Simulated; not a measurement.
# The crystal structure of SnS

SnS, orthorhombic, space group Cmcm (No. 63), a = 4.004 Å, b = 11.171 Å and c = 4.002 Å. Cell and atoms were relaxed with LDA.

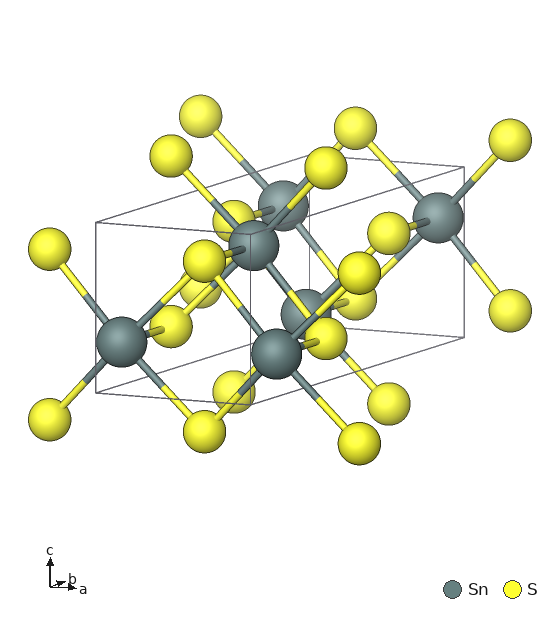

The frame is the conventional cell. Atoms beyond the cell are drawn where they complete the neighbours of those inside.

Around each Sn lie five S, at the corners of a distorted square pyramid, one at 2.57 Å and four at 2.84 Å. The SnS₅ square pyramids share edges and corners with one another. Each S is bound to five Sn. The bonds drawn link the atoms into layers; none run from one layer to the next.

With 4 formula units in a cell of 179.0 Å³ the density is 5.59 g/cm³.

Run time: 49 s on 4 threads of Arm Neoverse N1, shared host (cell relaxation, LDA, SnS, 4 atoms, k-mesh 8×8×8, cutoff 420 eV).
